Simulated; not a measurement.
## H_i (4-fold void) (+1) in a 96-atom cell of YPO4 (I4_1/amd)

One charge state (+1) of a hydrogen interstitial in YPO4 (I4_1/amd), run in a cell of 96 host atoms with 1 H put in.

Calculated with an electronic-structure code; plane-wave PAW DFT, LDA; relaxation and single points of a defect supercell at fixed charge in a uniform background.

### 1. The starting structure

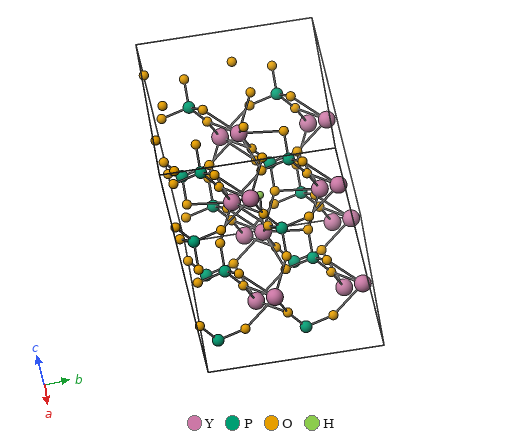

Start, viewed from a free direction; yttrium pink, phosphorus teal, oxygen orange, hydrogen green. Bonds to atoms that aren't drawn are left out.

The cell holds 97 atoms: 16 Y, 16 P, 64 O and 1 H. Cell: a = 11.329 Å, b = 11.329 Å, c = 11.329 Å, α = 106.1°, β = 106.1°, γ = 116.5°. It derives from YPO4 (space group I4_1/amd). Nearest the centre at fractional (0.438, 0.661, 0.473): H97 at 0.00 Å, O77 at 1.92 Å, O10 at 1.92 Å, O33 at 1.92 Å, O91 at 1.92 Å, Y26 at 2.29 Å, Y85 at 2.29 Å, O44 at 2.73 Å. The cell carries charge +1.

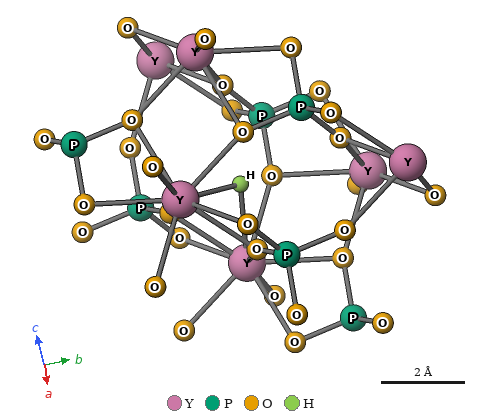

The atoms within 5 Å of the centre.

Screening for the image-charge correction: ε∞ = (3.21, 3.21, 3.63), ε0 = (8.66, 8.66, 9.87), from a response run on this crystal (DFPT, PBEsol) at that run's own cell.

The cell's shortest repeat is 11.3 Å.

### 2. Geometry, LDA

Random displacements of about 0.05 Å break the site symmetry at the start, so that the relaxation can reach a distorted minimum if there is one. Forces are taken at the zone centre alone. The cell holds 1 electron fewer than the neutral one, with a uniform background that keeps it neutral on the whole.

Input file qp1.relax_smeared/input.yaml:

```yaml
crystal:
  lattice:
    - [-3.40600161, 3.40600161, 2.98066011]
    - [3.40600161, -3.40600161, 2.98066011]
    - [3.40600161, 3.40600161, -2.98066011]
  atoms:
    - { symbol: "Y", position: [0.0, 0.0, 0.0] }
    - { symbol: "Y", position: [0.75, 0.25, 0.5] }
    - { symbol: P, position: [0.25, 0.75, 0.5] }
    - { symbol: P, position: [0.5, 0.5, 0.0] }
    - { symbol: O, position: [0.16269246, 0.33892027, 0.82377219] }
    - { symbol: O, position: [0.08892027, 0.76514807, 0.67622781] }
    - { symbol: O, position: [0.08892027, 0.41269246, 0.32377219] }
    - { symbol: O, position: [0.51514807, 0.33892027, 0.17622781] }
    - { symbol: O, position: [0.66107973, 0.48485193, 0.82377219] }
    - { symbol: O, position: [0.58730754, 0.91107973, 0.67622781] }
    - { symbol: O, position: [0.23485193, 0.91107973, 0.32377219] }
    - { symbol: O, position: [0.66107973, 0.83730754, 0.17622781] }
  supercell: [2, 2, 2]
  defects:
    - { interstitial: { symbol: H, position: [0.4375, 0.660759, 0.473259] } }
total_charge: 1
basis:
  ecutwfc: 420
  xc_grid: 2
hamiltonian:
  xc: lda
kpoints:
  mp_grid: { grid: [1, 1, 1] }
scf:
  occupations: { method: fermi_dirac, width: 0.01 }
  max_iter: 100
output:
  forces: true
  charged_corrections: { epsilon: [3.21, 3.21, 3.63], static_epsilon: [8.66, 8.66, 9.87] }
relax:
  f_tol: 0.01
  max_steps: 80
  random_displacement: { amplitude: 0.05, seed: 7 }
checkpoint:
  write: "../qp1.relax_smeared.run"
  compress: false
  write_wavefunctions: true
  write_every: 100000
```

On the command line:

```sh
$ dft run input.yaml --threads 4 --pin off --max-ram 7536MiB --backend cpu --events-out ev --progress --plain --runs-dir out
```

Numbers of over 12 decimals in the logs are rounded to 6 here.

The program printed:

```text
[... repeated set-up lines and file paths are left out, and long positions are rounded to six places ...]
Engine: dft, x86_64-unknown-linux-gnu
Pseudopotentials: kind: paw
Pseudopotential: Y, paw, valence charge 11, recommended cutoff 420 eV (normal), Y.paw
Pseudopotential: P, paw, valence charge 5, recommended cutoff 420 eV (normal), P.paw
Pseudopotential: O, paw, valence charge 6, recommended cutoff 420 eV (normal), O.paw
Pseudopotential: H, paw, valence charge 1, recommended cutoff 420 eV (normal), H.paw
Functional definition: SPW92
  exchange = slater_x
  correlation = pw_c
Crystal: 97 atoms, lattice volume = 1106.502 Å³
Basis set: ecut = 420 eV, 21583 PW (Γ), exchange–correlation on 160×160×160 points (8 copies of the dense FFT grid, shifted against one another)
Bands: 417, of which v1, the nominal top of the filled ones, is band 320 counted from 1 (319 counted from 0)
Symmetry: 1 space group operations
k-points: 1
Non-local potential: Y, projectors of the file, l = 0: 3, l = 1: 2, l = 2: 2, l = 3: 1
Non-local potential: P, projectors of the file, l = 0: 2, l = 1: 2, l = 2: 2
Non-local potential: O, projectors of the file, l = 0: 2, l = 1: 2, l = 2: 1
Non-local potential: H, projectors of the file, l = 0: 2, l = 1: 1
PAW form: soft (Blöchl's): semilocal exchange-correlation on the pseudo side does not see the compensation charge
PAW frozen core: Y, regenerated for the run's functional, and the local potential with it (the file was generated under x = pbe(κ = 0.804, μ = 0.219515), c = pbe(β = 0.066725))
PAW frozen core: P, regenerated for the run's functional, and the local potential with it (the file was generated under x = pbe(κ = 0.804, μ = 0.219515), c = pbe(β = 0.066725))
PAW frozen core: O, regenerated for the run's functional, and the local potential with it (the file was generated under x = pbe(κ = 0.804, μ = 0.219515), c = pbe(β = 0.066725))
PAW one-centre angular grid: Y, 590 points (default); XC on 64 Gauss nodes
PAW one-centre angular grid: P, 110 points (default); XC on 64 Gauss nodes
PAW one-centre angular grid: O, 110 points (default); XC on 64 Gauss nodes
PAW one-centre angular grid: H, 110 points (default); XC on 64 Gauss nodes
Initial density: superposition of atomic densities (neutral atoms scaled as one to the charged cell's electrons: chi_scale 0, normalization atom), corrected by the library's trained network
Initial wavefunctions: pseudopotential atomic-orbital guess
Functional: x = slater, c = lda
SCF iter   1: F=—  HF=-107241.435290 eV  |F-HF|=—  |Δ(HF+E_count)|=         —  Δρ=1.49e-2  dr2=3.03e0  ethr=1.77e-3  ⟨swp⟩=6.0  Hψ=1924  notcnv=0  defer=70
preconditioner: auto → Resta (q_TF=auto, 2.490 Å⁻¹)  ε∞=3.7  [insulator: Δε(μ)=2.590 eV  Ē_g=16.658 eV  σ=0.010 eV  W_gap=1.00  n_scr=296 (ndim 8)  ℏωp=27.5 eV  f_vac=0.029  D(μ)=0.00/eV (n_scr^D=0)  ε∞_Penn≈3.7]
SCF iter   2: F=—  HF=-107240.621124 eV  |F-HF|=—  |Δ(HF+E_count)|=   8.14e-1  Δρ=5.47e-3  dr2=4.22e-1  ethr=4.74e-4  ⟨swp⟩=3.0  Hψ=682  notcnv=0  defer=92
SCF iter   3: F=—  HF=-107240.498747 eV  |F-HF|=—  |Δ(HF+E_count)|=   1.22e-1  Δρ=2.17e-3  dr2=6.70e-2  ethr=6.59e-5  ⟨swp⟩=6.0  Hψ=533  notcnv=0  defer=92
SCF iter   4: F=—  HF=-107240.477446 eV  |F-HF|=—  |Δ(HF+E_count)|=   2.13e-2  Δρ=7.88e-4  dr2=5.45e-3  ethr=1.05e-5  ⟨swp⟩=4.0  Hψ=732  notcnv=0  defer=92
SCF iter   5: F=—  HF=-107240.476548 eV  |F-HF|=—  |Δ(HF+E_count)|=   8.98e-4  Δρ=5.26e-4  dr2=2.68e-3  ethr=8.51e-7  ⟨swp⟩=2.0  Hψ=631  notcnv=0  defer=92
SCF iter   6: F=—  HF=-107240.475935 eV  |F-HF|=—  |Δ(HF+E_count)|=   6.12e-4  Δρ=1.08e-4  dr2=1.15e-4  ethr=4.19e-7  ⟨swp⟩=2.0  Hψ=626  notcnv=0  defer=92
SCF iter   7: F=—  HF=-107240.477235 eV  |F-HF|=—  |Δ(HF+E_count)|=   1.30e-3  Δρ=7.65e-5  dr2=5.38e-5  ethr=1.80e-8  ⟨swp⟩=2.0  Hψ=629  notcnv=0  defer=92
SCF iter   8: F=-107240.477224 eV  HF=-107240.477225 eV  |F-HF|=5.05e-7  |Δ(HF+E_count)|=   1.04e-5  Δρ=1.29e-5  dr2=1.99e-6  ethr=3.91e-10  ⟨swp⟩=4.0  Hψ=1567  notcnv=0
SCF 1 converged in 8 iterations: F = -107240.477224 eV  dr2 = 1.99e-6
  greatest PAW one-centre occupation: 0.993 electrons in one spin orbital (limit 2), on the Y atom at site 36 (counted from 0), in its partial waves of l = 0
relax step   1: F+E_penalty+E_count = -107240.47722433 eV  Δ(F+E_penalty+E_count) = +0.000e0 eV  max|allowed force component| = 4.393e0 eV/Å  Δτ_max = 0.0000 Å  (8 SCF iters, dr2 threshold 2.50e-6 eV, accepted)
[... the SCF cycles and remarks between the steps are left out from here to the last step ...]
relax step   2: F+E_penalty+E_count = -107243.84143371 eV  Δ(F+E_penalty+E_count) = -3.364e0 eV  max|allowed force component| = 3.010e0 eV/Å  Δτ_max = 0.1970 Å  (7 SCF iters, dr2 threshold 1.00e-4 eV, accepted)
relax step   3: F+E_penalty+E_count = -107245.58120194 eV  Δ(F+E_penalty+E_count) = -1.740e0 eV  max|allowed force component| = 2.250e0 eV/Å  Δτ_max = 0.1987 Å  (6 SCF iters, dr2 threshold 1.00e-4 eV, accepted)
relax step   4: F+E_penalty+E_count = -107246.37388935 eV  Δ(F+E_penalty+E_count) = -7.927e-1 eV  max|allowed force component| = 9.979e-1 eV/Å  Δτ_max = 0.1956 Å  (6 SCF iters, dr2 threshold 1.00e-4 eV, accepted)
relax step   5: F+E_penalty+E_count = -107246.64227360 eV  Δ(F+E_penalty+E_count) = -2.684e-1 eV  max|allowed force component| = 7.866e-1 eV/Å  Δτ_max = 0.1302 Å  (5 SCF iters, dr2 threshold 1.00e-4 eV, accepted)
relax step   6: F+E_penalty+E_count = -107246.70881967 eV  Δ(F+E_penalty+E_count) = -6.655e-2 eV  max|allowed force component| = 3.686e-1 eV/Å  Δτ_max = 0.0547 Å  (5 SCF iters, dr2 threshold 1.00e-4 eV, accepted)
relax step   7: F+E_penalty+E_count = -107246.70944354 eV  Δ(F+E_penalty+E_count) = -6.239e-4 eV  max|allowed force component| = 2.813e-1 eV/Å  Δτ_max = 0.1168 Å  (5 SCF iters, dr2 threshold 2.98e-5 eV, accepted)
relax step   8: F+E_penalty+E_count = -107246.70264063 eV  Δ(F+E_penalty+E_count) = +6.803e-3 eV  max|allowed force component| = 4.300e-1 eV/Å  Δτ_max = 0.1373 Å  (6 SCF iters, dr2 threshold 1.74e-5 eV, rejected (line search))
relax step   9: F+E_penalty+E_count = -107246.72924091 eV  Δ(F+E_penalty+E_count) = -1.980e-2 eV  max|allowed force component| = 1.014e-1 eV/Å  Δτ_max = 0.0681 Å  (7 SCF iters, accepted)
relax step  10: F+E_penalty+E_count = -107246.73018059 eV  Δ(F+E_penalty+E_count) = -9.397e-4 eV  max|allowed force component| = 2.027e-1 eV/Å  Δτ_max = 0.0211 Å  (5 SCF iters, dr2 threshold 1.34e-6 eV, accepted)
relax step  11: F+E_penalty+E_count = -107246.73164929 eV  Δ(F+E_penalty+E_count) = -1.469e-3 eV  max|allowed force component| = 4.242e-2 eV/Å  Δτ_max = 0.0340 Å  (5 SCF iters, dr2 threshold 5.34e-6 eV, accepted)
relax step  12: F+E_penalty+E_count = -107246.73229272 eV  Δ(F+E_penalty+E_count) = -6.434e-4 eV  max|allowed force component| = 1.205e-2 eV/Å  Δτ_max = 0.0071 Å  (6 SCF iters, dr2 threshold 1.12e-7 eV, accepted)
SCF iter   1: F=—  HF=-107246.731072 eV  |F-HF|=—  |Δ(HF+E_count)|=         —  Δρ=7.78e-5  dr2=4.47e-5  ethr=3.97e-8  ⟨swp⟩=5.0  Hψ=1002  notcnv=0  defer=87
SCF iter   2: F=—  HF=-107246.732348 eV  |F-HF|=—  |Δ(HF+E_count)|=   1.28e-3  Δρ=3.80e-5  dr2=9.45e-6  ethr=6.98e-9  ⟨swp⟩=2.0  Hψ=650  notcnv=0  defer=87
SCF iter   3: F=—  HF=-107246.732345 eV  |F-HF|=—  |Δ(HF+E_count)|=   2.57e-6  Δρ=1.53e-5  dr2=1.86e-6  ethr=1.48e-9  ⟨swp⟩=2.0  Hψ=634  notcnv=0  defer=87
SCF iter   4: F=—  HF=-107246.732345 eV  |F-HF|=—  |Δ(HF+E_count)|=   4.56e-7  Δρ=3.17e-6  dr2=1.14e-7  ethr=2.90e-10  ⟨swp⟩=2.0  Hψ=569  notcnv=0  defer=87
SCF iter   5: F=-107246.732345 eV  HF=-107246.732345 eV  |F-HF|=6.11e-9  |Δ(HF+E_count)|=   2.09e-8  Δρ=9.98e-7  dr2=1.08e-8  ethr=1.56e-11  ⟨swp⟩=4.0  Hψ=1188  notcnv=0
SCF 13 converged in 5 iterations: F = -107246.732345 eV  dr2 = 1.08e-8
relax step  13: F+E_penalty+E_count = -107246.73234464 eV  Δ(F+E_penalty+E_count) = -5.192e-5 eV  max|allowed force component| = 4.110e-3 eV/Å  Δτ_max = 0.0009 Å  (5 SCF iters, accepted)
NSCF: frozen V_eff on 1 k-points
the band table was solved once a step of the walk had ended and its energy, with any forces and stress, was formed, with the checks that follow a solve (1719 applications of the Hamiltonian). They found nothing against the state; [...]
SCF converged after 5 iterations
Free energy (F): -107246.732345 eV
Harris-Foulkes:  -107246.732345 eV  (|F-HF|=6.11e-9)
Internal energy: -107246.732345 eV  (E = F + TS)
E sigma→0 (E₀):  -107246.732345 eV
Fermi energy:    9.873850 eV
--- Per-component energies (eV) ---
  E_band       = -2262.912608
  E_kinetic    = 17518.549841
  E_local      = -33370.482479  (includes V_loc(G=0)·N_el)
  E_nonlocal   = 4569.381375
  E_hartree    = 11347.254013
  E_xc         = -8453.638895
  E_vxc        = -10232.861946  (∫ρ·V_xc dr)
  E_paw        = -61688.353859  (= ΣΔE_a)
  E_vpaw       = -3442.170892  (= ΣTr[D̂ρ^β])
  E_aug_tail   = 0.163758  (compensation charges beyond the density's cutoff)
  E_ewald      = -37182.960072
  E_core_change = 13.353972  (= ΣΔE_core)
  E_smearing   = -0.000000  (= −TS)
  E_closure    = 0.000000  (closes the sum)
  E_deformation_potential = 16.949108  (in the stress; not in F)
  Σ components = -107246.732345   (vs F -107246.732345, Δ=0.00e0)
--- Forces (eV/Å), atoms counted from 1 ---
  atom   1  Y      0.00034333    -0.00113310    -0.00072734
  atom   2  Y      0.00138217    -0.00209902     0.00050906
  [... 7 atoms left out ...]
  atom  10  O      0.00020731     0.00141926     0.00008218
  [... 15 atoms left out ...]
  atom  26  Y      0.00309881     0.00228345    -0.00178180
  [... 6 atoms left out ...]
  atom  33  O     -0.00114431    -0.00186387    -0.00055298
  [... 6 atoms left out ...]
  atom  40  P      0.00116901     0.00114469     0.00122761
  [... 3 atoms left out ...]
  atom  44  O     -0.00046094     0.00179858     0.00064450
  [... 32 atoms left out ...]
  atom  77  O      0.00037098    -0.00016167     0.00000528
  [... 7 atoms left out ...]
  atom  85  Y      0.00011701     0.00035272     0.00009341
  [... 5 atoms left out ...]
  atom  91  O     -0.00155744    -0.00334565    -0.00070089
  [... 3 atoms left out ...]
  atom  95  O     -0.00248513     0.00082572    -0.00215881
  [... 1 atom left out ...]
  atom  97  H      0.00058489     0.00167653     0.00096391
  max |Σ_I F_I| component: 1.41e-5 eV/Å
--- Charged-cell corrections in eV (Makov–Payne, q = +1.000 e, ε = [8.660, 8.660, 9.870]) ---
  F (periodic)     = -107246.732345  (uncorrected; the corrections below are reported, never added to it)
  E_corr1          = +0.221909  (monopole, q²α_M/2ε̄L, of the cell on which ε is isotropic)
  F Makov-Payne    = -107246.510436  (F + E_corr1; no measured alignment; for a localised charge, not one spread in a band: unchecked)
  no potential alignment in this run, which stands beside a crystal: run the host's input off dft write-host-input, and read the two finished runs by dft place-levels (neither reads a slab, a wire or a sheet, whose cell leaves a vacuum)
--- Band table (eV) ---
  k-point 0: bands = ["-32.6854", "-32.6377", "-32.5515", "-32.5394", [... 409 left out ...] "16.7209", "16.7761", "16.7868", "16.8132"]
--- Relaxed structure (13 steps of the walk, 12 accepted, 0 SCFs on fresh bases) ---
  F+E_penalty+E_count = -107246.73234464 eV   max|allowed force component| = 4.110e-3 eV/Å
  atoms:
    - { symbol: Y, position: [0.001001, -0.000508, 0.000423] }
    - { symbol: Y, position: [0.373882, 0.122704, 0.247888] }
    [... 7 atoms left out ...]
    - { symbol: O, position: [0.295364, 0.453803, 0.337705] }
    [... 15 atoms left out ...]
    - { symbol: Y, position: [0.374551, 0.622099, 0.245992] }
    [... 6 atoms left out ...]
    - { symbol: O, position: [0.351398, 0.740099, 0.436635] }
    [... 6 atoms left out ...]
    - { symbol: P, position: [0.251493, 0.750648, 0.505182] }
    [... 3 atoms left out ...]
    - { symbol: O, position: [0.255039, 0.675455, 0.598848] }
    [... 32 atoms left out ...]
    - { symbol: O, position: [0.579542, 0.665615, 0.408563] }
    [... 7 atoms left out ...]
    - { symbol: Y, position: [0.500443, 0.491227, 0.493897] }
    [... 5 atoms left out ...]
    - { symbol: O, position: [0.521165, 0.715689, 0.630757] }
    [... 3 atoms left out ...]
    - { symbol: O, position: [0.621042, 0.976763, 0.675178] }
    [... 1 atom left out ...]
    - { symbol: H, position: [0.452888, 0.715570, 0.546754] }
```

Elapsed: 58 s, on 4 threads of Intel Xeon 6975P-C (Granite Rapids), shared host; peak memory 1.7 GiB; 3.5 min of CPU time.

Step by step:

| step | energy less that of the first step (eV) | largest force component (eV/Å) |
| --- | --- | --- |
| 1 | 0.0000 | 4.3928 |
| 2 | -3.3642 | 3.0096 |
| 3 | -5.1040 | 2.2502 |
| 4 | -5.8967 | 0.9979 |
| 5 | -6.1650 | 0.7866 |
| 6 | -6.2316 | 0.3686 |
| 7 | -6.2322 | 0.2813 |
| 8 | -6.2254 | 0.4300 |
| 9 | -6.2520 | 0.1014 |
| 10 | -6.2530 | 0.2027 |
| 11 | -6.2544 | 0.0424 |
| 12 | -6.2551 | 0.0121 |
| 13 | -6.2551 | 0.0041 |

Relaxation step 8 was tried and not accepted.

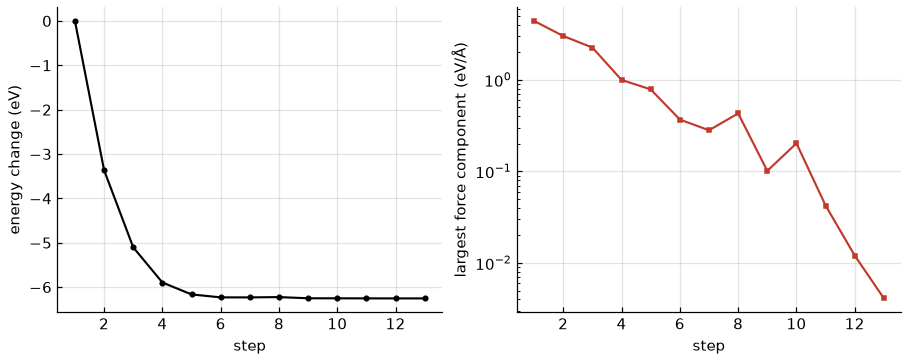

Energy and largest force along the relaxation.

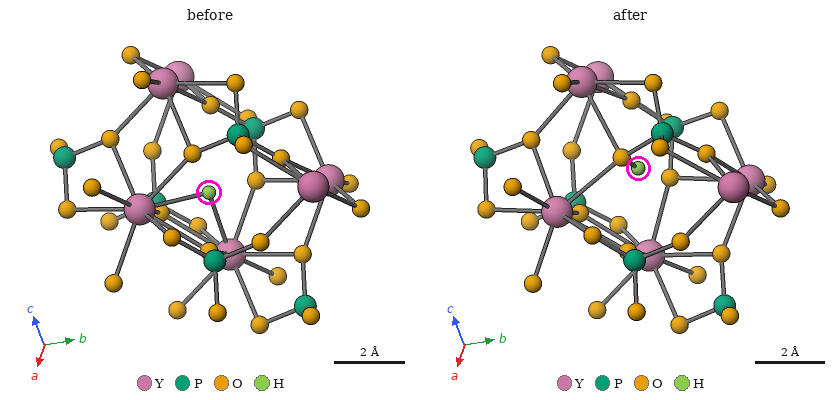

Before and after: the atoms that start within 5 Å of the centre. H97, which moves most, is ringed if it is among them.

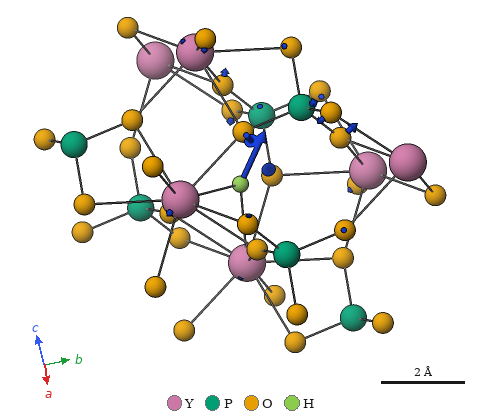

Displacements in the relaxation from the typed sites near the centre, exaggerated, the mean shift taken out; the longest in the cell stands for 0.80 Å.

The atoms that moved most (Å, from the sites as typed, ahead of the random displacement, the mean shift of all atoms taken out):

| atom | dx | dy | dz | length |
| --- | --- | --- | --- | --- |
| H97 | 0.765 | 0.234 | -0.019 | 0.800 |
| O91 | 0.006 | -0.432 | 0.103 | 0.444 |
| O33 | 0.006 | 0.329 | -0.037 | 0.331 |
| O95 | 0.206 | -0.027 | 0.069 | 0.219 |
| O94 | -0.122 | -0.027 | -0.060 | 0.139 |
| P87 | 0.102 | -0.063 | 0.065 | 0.136 |
| O44 | 0.127 | 0.017 | -0.043 | 0.135 |
| O29 | -0.109 | 0.016 | 0.045 | 0.119 |

The largest force component ends at 0.0041 eV/Å, within the tolerance of 0.01 eV/Å. The energy fell by 6.26 eV, counted from the randomly displaced start.

Neighbours of H97 at the end:

| atom | distance (Å) |
| --- | --- |
| O91 | 1.046 |
| O33 | 1.624 |
| P87 | 2.154 |
| O44 | 2.356 |
| O95 | 2.356 |
| P40 | 2.430 |
| O77 | 2.512 |
| O10 | 2.576 |

Among the atoms that came to bonding distance: O91–H97 1.05 Å (from 1.92).

(Continued in part 2 of 2.)

[Logs are printed without paths, hosts, clocks, repeated set-up lines and the standing remarks that a program may print on its own settings, such as how far it seeks lower states.]

[Hosts, paths, dates, database ids (printed as entryN), source tags and the programs' standing remarks are cut or masked in the printed files.]

[A defect's name tells the site on which it was built; relaxed atoms can leave that site.]

[For some hosts the program warned that the k-mesh of the response run may be too coarse for force constants and the static dielectric constant; such warnings are not shown here.]
